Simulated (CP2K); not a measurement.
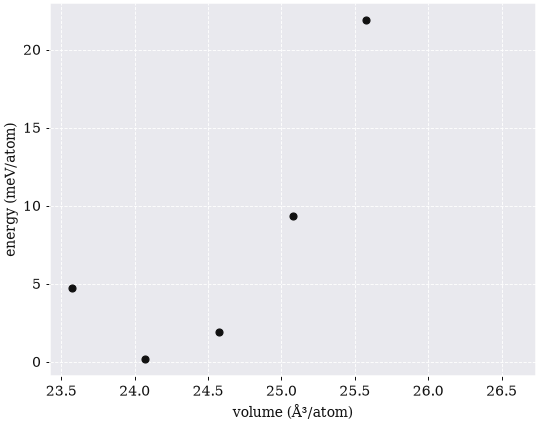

The figure shows the energy against volume for LaS, space group Fm-3m (No. 225).

Cell as given: a = 4.139 Å, b = 4.139 Å, c = 4.139 Å, α = 60.00°, β = 60.00°, γ = 60.00°; 2 atoms.

How it was computed, with CP2K 2026.2: DFT in Gaussian orbitals with a plane-wave density, no spin polarisation; energies at scaled volumes of the given cell, shape and fractions fixed, counted from the fit's minimum, third-order Birch-Murnaghan fit. Level: LDA.

| setting | value |
| --- | --- |
| k mesh | 8×8×8 |
| occupations | Fermi–Dirac |
| smearing width | 0.1 eV |
| potentials | GTH PADE with UZH TZVP basis |
| density cutoff | 6123 eV |
| program settings | ngrids 5, basis sets La TZVP-MOLOPT-SR-GTH-q11, basis sets S TZVP-MOLOPT-PBE-GTH-q6, cutoff ry 450 Ry, rel cutoff ry 60 Ry |

The points at volume 26.08 Å³/atom and 26.58 Å³/atom are left out of the plot. What values does the calculation give there?

```
volume (Å³/atom)  energy (meV/atom)
           26.08              38.92
           26.58              59.98
```

The LDA equation of state behind this (2 atoms in its input) took 8.7 min on one thread of Arm Neoverse V1. The host was shared with other jobs, which can slow a run.
